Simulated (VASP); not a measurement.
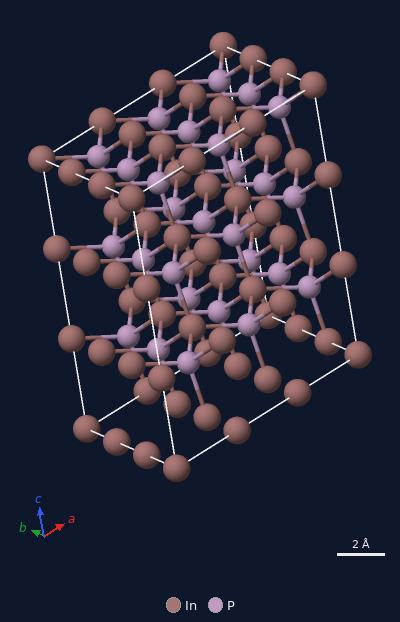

Fig. 1: The structure (ball-and-stick view of the cell of the calculation, seen slightly off an axis).

## Run report: InP, single-point calculation (part 1 of 3)

The run: single-point calculation of InP (F-43m, 54 atoms in the cell). Method and program: Kohn-Sham DFT of a periodic cell, PBE, VASP PAW PBE potentials, recommended, no spin polarisation (VASP 6.6.1).

The structure derives from an entry of the Crystallography Open Database. It belongs to a series of runs on one base structure; here: grid = ENCUT=400 dk=0.6 cell=3x3x3 ISMEAR=0 SIGMA=0.05 LREAL=Auto EDIFF=1e-06.

## OSZICAR
```
N       E                     dE             d eps       ncg     rms          rms(c)
DAV:   1     0.550942136784E+04    0.55094E+04   -0.17932E+05  1572   0.181E+03
DAV:   2     0.826334065898E+03   -0.46831E+04   -0.46462E+04  1572   0.539E+02
DAV:   3    -0.138945697018E+03   -0.96528E+03   -0.93304E+03  1748   0.248E+02
DAV:   4    -0.233834320745E+03   -0.94889E+02   -0.94078E+02  1864   0.729E+01
DAV:   5    -0.237388403191E+03   -0.35541E+01   -0.35351E+01  2144   0.129E+01    0.330E+01
RMM:   6    -0.226336546159E+03    0.11052E+02   -0.26532E+01  1714   0.106E+01    0.181E+01
RMM:   7    -0.226431502170E+03   -0.94956E-01   -0.30762E+01  1936   0.653E+00    0.612E+00
RMM:   8    -0.225936428300E+03    0.49507E+00   -0.35065E+00  1742   0.629E+00    0.290E+00
RMM:   9    -0.225983798785E+03   -0.47370E-01   -0.94346E-01  2154   0.239E+00    0.150E+00
RMM:  10    -0.226010398447E+03   -0.26600E-01   -0.23639E-01  2272   0.110E+00    0.767E-01
RMM:  11    -0.226012104568E+03   -0.17061E-02   -0.50133E-02  2471   0.458E-01    0.569E-01
RMM:  12    -0.226010911261E+03    0.11933E-02   -0.15339E-02  2486   0.189E-01    0.277E-01
RMM:  13    -0.226010212932E+03    0.69833E-03   -0.82865E-03  1983   0.192E-01    0.575E-02
RMM:  14    -0.226010441746E+03   -0.22881E-03   -0.21709E-03  2547   0.777E-02    0.941E-02
RMM:  15    -0.226010445053E+03   -0.33065E-05   -0.35286E-04  2510   0.351E-02    0.716E-02
RMM:  16    -0.226010447915E+03   -0.28624E-05   -0.44385E-04  2093   0.535E-02    0.134E-01
RMM:  17    -0.226010463580E+03   -0.15665E-04   -0.53647E-05  1763   0.225E-02    0.155E-01
RMM:  18    -0.226010458001E+03    0.55791E-05   -0.22947E-05  2263   0.117E-02    0.106E-02
RMM:  19    -0.226010456215E+03    0.17861E-05   -0.24075E-05  1671   0.691E-03    0.294E-02
RMM:  20    -0.226010454830E+03    0.13851E-05   -0.47225E-06  1371   0.473E-03    0.821E-03
RMM:  21    -0.226010454923E+03   -0.93154E-07   -0.17765E-06   992   0.324E-03
   1 F= -.22601045E+03 E0= -.22601045E+03  d E =-.456259E-15
```

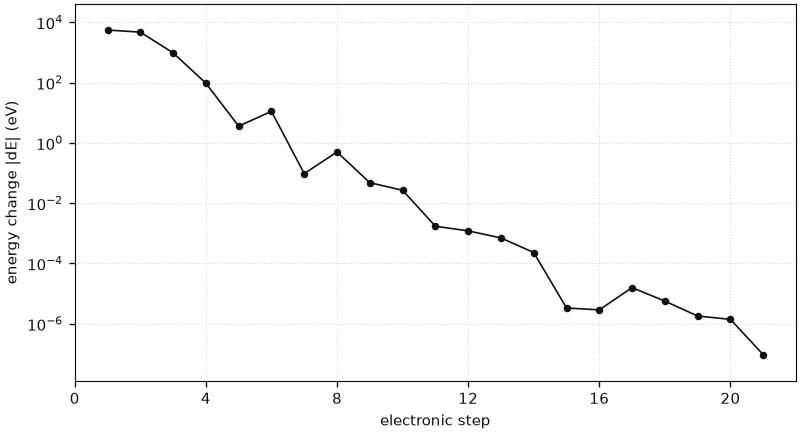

Fig. 2: Convergence of the self-consistent field: energy change |dE| against the electronic step. It takes 21 electronic steps. The density is held fixed in the first few steps, and dE rises again when its update begins.

## Parts of OUTCAR
```
SYSTEM = InP
   EDIFF = 1E-6
   ENCUT = 400
   GGA = PE
   ISIF = 2
   ISMEAR = 0
   LASPH = .True.
   LREAL = Auto
   NELM = 120
   PREC = Accurate

 Found      3 irreducible k-points:

 Following reciprocal coordinates:
            Coordinates               Weight
  0.000000  0.000000  0.000000      1.000000
  0.500000  0.000000  0.000000      4.000000
  0.500000  0.500000  0.000000      3.000000
   k-points           NKPTS =      3   k-points in BZ     NKDIM =      3   number of bands    NBANDS=    262
   number of dos      NEDOS =    301   number of ions     NIONS =     54
   total plane-waves  NPLWV = 592704
   dimension x,y,z NGX =    84 NGY =   84 NGZ =   84
   dimension x,y,z NGXF=   168 NGYF=  168 NGZF=  168
   ions per type =              27  27
   NGX,Y,Z   is equivalent  to a cutoff of  11.23, 11.23, 11.23 a.u.
   NGXF,Y,Z  is equivalent  to a cutoff of  22.46, 22.46, 22.46 a.u.
 SYSTEM =  InP
   PREC   = accura    normal or accurate (medium, high low for compatibility)
   ISTART =      0    job   : 0-new  1-cont  2-samecut
   ICHARG =      2    charge: 1-file 2-atom 10-const
   ISPIN  =      1    spin polarized calculation?
   LNONCOLLINEAR =      F non collinear calculations
   LSORBIT =      F    spin-orbit coupling
   LASPH  =      T    aspherical Exc in radial PAW
   ENCUT  =  400.0 eV  29.40 Ry    5.42 a.u.  20.28 20.28 20.28*2*pi/ulx,y,z
   NELM   =    120;   NELMIN=  2; NELMDL= -5     # of ELM steps
   EDIFF  = 0.1E-05   stopping-criterion for ELM
   LREAL  =      T    real-space projection
   EDIFFG = 0.1E-04   stopping-criterion for IOM
   NSW    =      0    number of steps for IOM
   IBRION =     -1    ionic relax: 0-MD 1-quasi-New 2-CG
   NFREE  =      0    steps in history (QN), initial steepest desc. (CG)
   ISIF   =      2    stress and relaxation
   ISYM   =      2    0-nonsym 1-usesym 2-fastsym
   POTIM  = 0.5000    time-step for ionic-motion
   TEBEG  =    0.0;   TEEND  =   0.0 temperature during run
   PSTRESS=    0.0 pullay stress
   NELECT =     486.0000    total number of electrons
   NUPDOWN=      -1.0000    fix difference up-down
   EMIN   =  10.00;   EMAX   =-10.00  energy-range for DOS
   EFERMI =   0.00;   METHOD = LEGACY
   ISMEAR =     0;   SIGMA  =   0.05  broadening in eV -4-tet -1-fermi 0-gaus
   EFERMI_NEDOS =   21; number of points for ismear=-14 and -15
   IALGO  =     68    algorithm
   IMIX   =      4    mixing-type and parameters
     AMIX     =   0.40;   BMIX     =  1.00
     AMIX_MAG =   1.60;   BMIX_MAG =  1.00
  volume/ion in A,a.u.               =      25.17       169.83
  Fermi-wavevector in a.u.,A,eV,Ry     =   1.162021  2.195901 18.371846  1.350293
  Thomas-Fermi vector in A             =   2.298587
   LORBIT       =      0    0 simple, 1 ext, 2 COOP (PROOUT), +10 PAW based schemes
   GGA     = PE    functional components
   LHFCALC =     F    Hartree Fock is set to
   AEXX    =    0.0000 exact exchange contribution
   IVDW    =     0    specifies the selected vdW correction
   LEPSILON=     F    determine dielectric tensor
   LRPA    =     F    only Hartree local field effects (RPA)
 non-spin polarized calculation
 RMM-DIIS sequential band-by-band and
 Gauss-broadening in eV      SIGMA  =   0.05
  energy-cutoff  :      400.00
  volume of cell :     1359.00
 maximum number of plane-waves:     24764
 NGX is ok and might be reduce to    84
   NGX = 41   NGY = 41   NGZ = 41

 number of electron     485.9999724 magnetization

 Free energy of the ion-electron system (eV)
  ---------------------------------------------------
  ext. energy  EPLUGINS =         0.00000000
  ---------------------------------------------------
  free energy    TOTEN  =      -226.01045492 eV

  energy without entropy =     -226.01045492  energy(sigma->0) =     -226.01045492

 E-fermi :   5.4732     XC(G=0):  -9.2800     alpha+bet :-11.1022

 val. band max:        5.1958479844   @ k =   0.0000   0.0000   0.0000
 cond. band min:       5.9054848050   @ k =   0.0000   0.0000   0.0000
 fundamental gap:      0.7096368206
 Fermi energy:         5.4732217712

 k-point     1 :       0.0000    0.0000    0.0000
  band No.  band energies     occupation
      1      -9.1427      2.00000
      2      -9.1427      2.00000
      3      -9.1427      2.00000
      4      -9.1427      2.00000
      5      -9.1427      2.00000
      6      -9.1427      2.00000
      7      -9.1401      2.00000
      8      -9.1401      2.00000
      9      -9.1401      2.00000
     10      -9.1401      2.00000
     11      -9.1401      2.00000
     12      -9.1401      2.00000
     13      -9.1401      2.00000
     14      -9.1401      2.00000
     15      -9.1401      2.00000
     16      -9.1401      2.00000
     17      -9.1401      2.00000
     18      -9.1401      2.00000
     19      -9.0884      2.00000
     20      -9.0884      2.00000
     21      -9.0884      2.00000
     22      -9.0884      2.00000
     23      -9.0884      2.00000
     24      -9.0884      2.00000
     25      -9.0884      2.00000
     26      -9.0884      2.00000
     27      -8.9974      2.00000
     28      -8.9974      2.00000
     29      -8.9974      2.00000
     30      -8.9651      2.00000
     31      -8.9651      2.00000
     32      -8.9651      2.00000
     33      -8.9651      2.00000
     34      -8.9651      2.00000
     35      -8.9651      2.00000
     36      -8.9651      2.00000
     37      -8.9651      2.00000
     38      -8.9651      2.00000
     39      -8.9651      2.00000
     40      -8.9651      2.00000
     41      -8.9651      2.00000
     42      -8.9651      2.00000
     43      -8.9651      2.00000
     44      -8.9651      2.00000
     45      -8.9651      2.00000
     46      -8.9363      2.00000
     47      -8.9363      2.00000
     48      -8.9363      2.00000
     49      -8.9363      2.00000
     50      -8.9363      2.00000
     51      -8.9363      2.00000
     52      -8.9363      2.00000
     53      -8.9363      2.00000
     54      -8.9363      2.00000
     55      -8.9363      2.00000
     56      -8.9363      2.00000
     57      -8.9363      2.00000
     58      -8.9198      2.00000
     59      -8.9198      2.00000
     60      -8.9198      2.00000
     61      -8.9198      2.00000
     62      -8.9198      2.00000
     63      -8.9198      2.00000
     64      -8.9198      2.00000
     65      -8.9198      2.00000
     66      -8.9198      2.00000
     67      -8.9198      2.00000
     68      -8.9198      2.00000
     69      -8.9198      2.00000
     70      -8.9178      2.00000
     71      -8.9178      2.00000
     72      -8.9178      2.00000
     73      -8.9178      2.00000
     74      -8.9178      2.00000
     75      -8.9178      2.00000
     76      -8.9178      2.00000
     77      -8.9178      2.00000
     78      -8.9178      2.00000
     79      -8.9178      2.00000
     80      -8.9178      2.00000
     81      -8.9178      2.00000
     82      -8.8825      2.00000
     83      -8.8825      2.00000
     84      -8.8825      2.00000
     85      -8.8825      2.00000
     86      -8.8825      2.00000
     87      -8.8825      2.00000
     88      -8.8596      2.00000
     89      -8.8596      2.00000
     90      -8.8596      2.00000
     91      -8.8596      2.00000
     92      -8.8596      2.00000
     93      -8.8596      2.00000
     94      -8.8596      2.00000
     95      -8.8596      2.00000
     96      -8.8596      2.00000
     97      -8.8596      2.00000
     98      -8.8596      2.00000
     99      -8.8596      2.00000
    100      -8.8456      2.00000
    101      -8.8456      2.00000
    102      -8.8386      2.00000
    103      -8.8386      2.00000
    104      -8.8386      2.00000
    105      -8.8386      2.00000
    106      -8.8386      2.00000
    107      -8.8386      2.00000
    108      -8.8386      2.00000
    109      -8.8386      2.00000
    110      -8.8386      2.00000
    111      -8.8386      2.00000
    112      -8.8386      2.00000
    113      -8.8386      2.00000
    114      -8.8386      2.00000
    115      -8.8386      2.00000
    116      -8.8386      2.00000
    117      -8.8386      2.00000
    118      -8.8334      2.00000
    119      -8.8334      2.00000
    120      -8.8334      2.00000
    121      -8.8334      2.00000
    122      -8.8334      2.00000
    123      -8.8334      2.00000
    124      -8.8334      2.00000
    125      -8.8334      2.00000
    126      -8.8334      2.00000
    127      -8.8334      2.00000
    128      -8.8334      2.00000
    129      -8.8334      2.00000
    130      -8.8192      2.00000
    131      -8.8192      2.00000
    132      -8.8192      2.00000
    133      -8.8192      2.00000
    134      -8.8192      2.00000
    135      -8.8192      2.00000
    136      -6.3228      2.00000
    137      -5.2007      2.00000
    138      -5.2007      2.00000
    139      -5.2007      2.00000
    140      -5.2007      2.00000
    141      -5.2007      2.00000
    142      -5.2007      2.00000
    143      -5.2007      2.00000
    144      -5.2007      2.00000
    145      -4.8214      2.00000
    146      -4.8214      2.00000
    147      -4.8214      2.00000
    148      -4.8214      2.00000
    149      -4.8214      2.00000
    150      -4.8214      2.00000
    151      -4.0900      2.00000
    152      -4.0900      2.00000
    153      -4.0900      2.00000
    154      -4.0900      2.00000
    155      -4.0900      2.00000
    156      -4.0900      2.00000
    157      -4.0900      2.00000
    158      -4.0900      2.00000
    159      -4.0900      2.00000
    160      -4.0900      2.00000
    161      -4.0900      2.00000
    162      -4.0900      2.00000
    163      -0.2769      2.00000
    164      -0.2769      2.00000
    165      -0.2769      2.00000
    166      -0.2769      2.00000
    167      -0.2769      2.00000
    168      -0.2769      2.00000
    169      -0.2769      2.00000
    170      -0.2769      2.00000
    171      -0.2769      2.00000
    172      -0.2769      2.00000
    173      -0.2769      2.00000
    174      -0.2769      2.00000
    175       0.6307      2.00000
    176       0.6307      2.00000
    177       0.6307      2.00000
    178       0.6307      2.00000
    179       0.6307      2.00000
    180       0.6307      2.00000
    181       0.6307      2.00000
    182       0.6307      2.00000
    183       0.7461      2.00000
    184       0.7461      2.00000
    185       0.7461      2.00000
    186       0.7461      2.00000
    187       0.7461      2.00000
    188       0.7461      2.00000
    189       1.8073      2.00000
    190       1.8073      2.00000
    191       1.8073      2.00000
    192       1.8073      2.00000
    193       1.8073      2.00000
    194       1.8073      2.00000
    195       1.8073      2.00000
    196       1.8073      2.00000
    197       1.8073      2.00000
    198       1.8073      2.00000
    199       1.8073      2.00000
    200       1.8073      2.00000
    201       3.2969      2.00000
    202       3.2969      2.00000
    203       3.2969      2.00000
    204       3.2969      2.00000
    205       3.2969      2.00000
    206       3.2969      2.00000
    207       3.2969      2.00000
    208       3.2969      2.00000
    209       3.2969      2.00000
    210       3.2969      2.00000
    211       3.2969      2.00000
    212       3.2969      2.00000
    213       3.5270      2.00000
    214       3.5270      2.00000
    215       3.5270      2.00000
    216       3.5270      2.00000
    217       3.5270      2.00000
    218       3.5270      2.00000
    219       3.5270      2.00000
    220       3.5270      2.00000
    221       3.5270      2.00000
    222       3.5270      2.00000
    223       3.5270      2.00000
    224       3.5270      2.00000
    225       4.4190      2.00000
    226       4.4190      2.00000
    227       4.4190      2.00000
    228       4.4190      2.00000
    229       4.4190      2.00000
    230       4.4190      2.00000
    231       4.4190      2.00000
    232       4.4190      2.00000
    233       4.4190      2.00000
    234       4.4190      2.00000
    235       4.4190      2.00000
    236       4.4190      2.00000
    237       4.4190      2.00000
    238       4.4190      2.00000
    239       4.4190      2.00000
    240       4.4190      2.00000
    241       5.1958      2.00000
    242       5.1958      2.00000
    243       5.1958      2.00000
    244       5.9055      0.00000
    245       6.8488      0.00000
    246       6.8488      0.00000
    247       6.8488      0.00000
    248       6.8489      0.00000
    249       6.8489      0.00000
    250       6.8489      0.00000
    251       6.8490      0.00000
    252       6.8512      0.00000
    253       7.2442      0.00000
    254       7.2443      0.00000
    255       7.2444      0.00000
```

Command: `mpirun -np 4 vasp_std > vasp.out`.
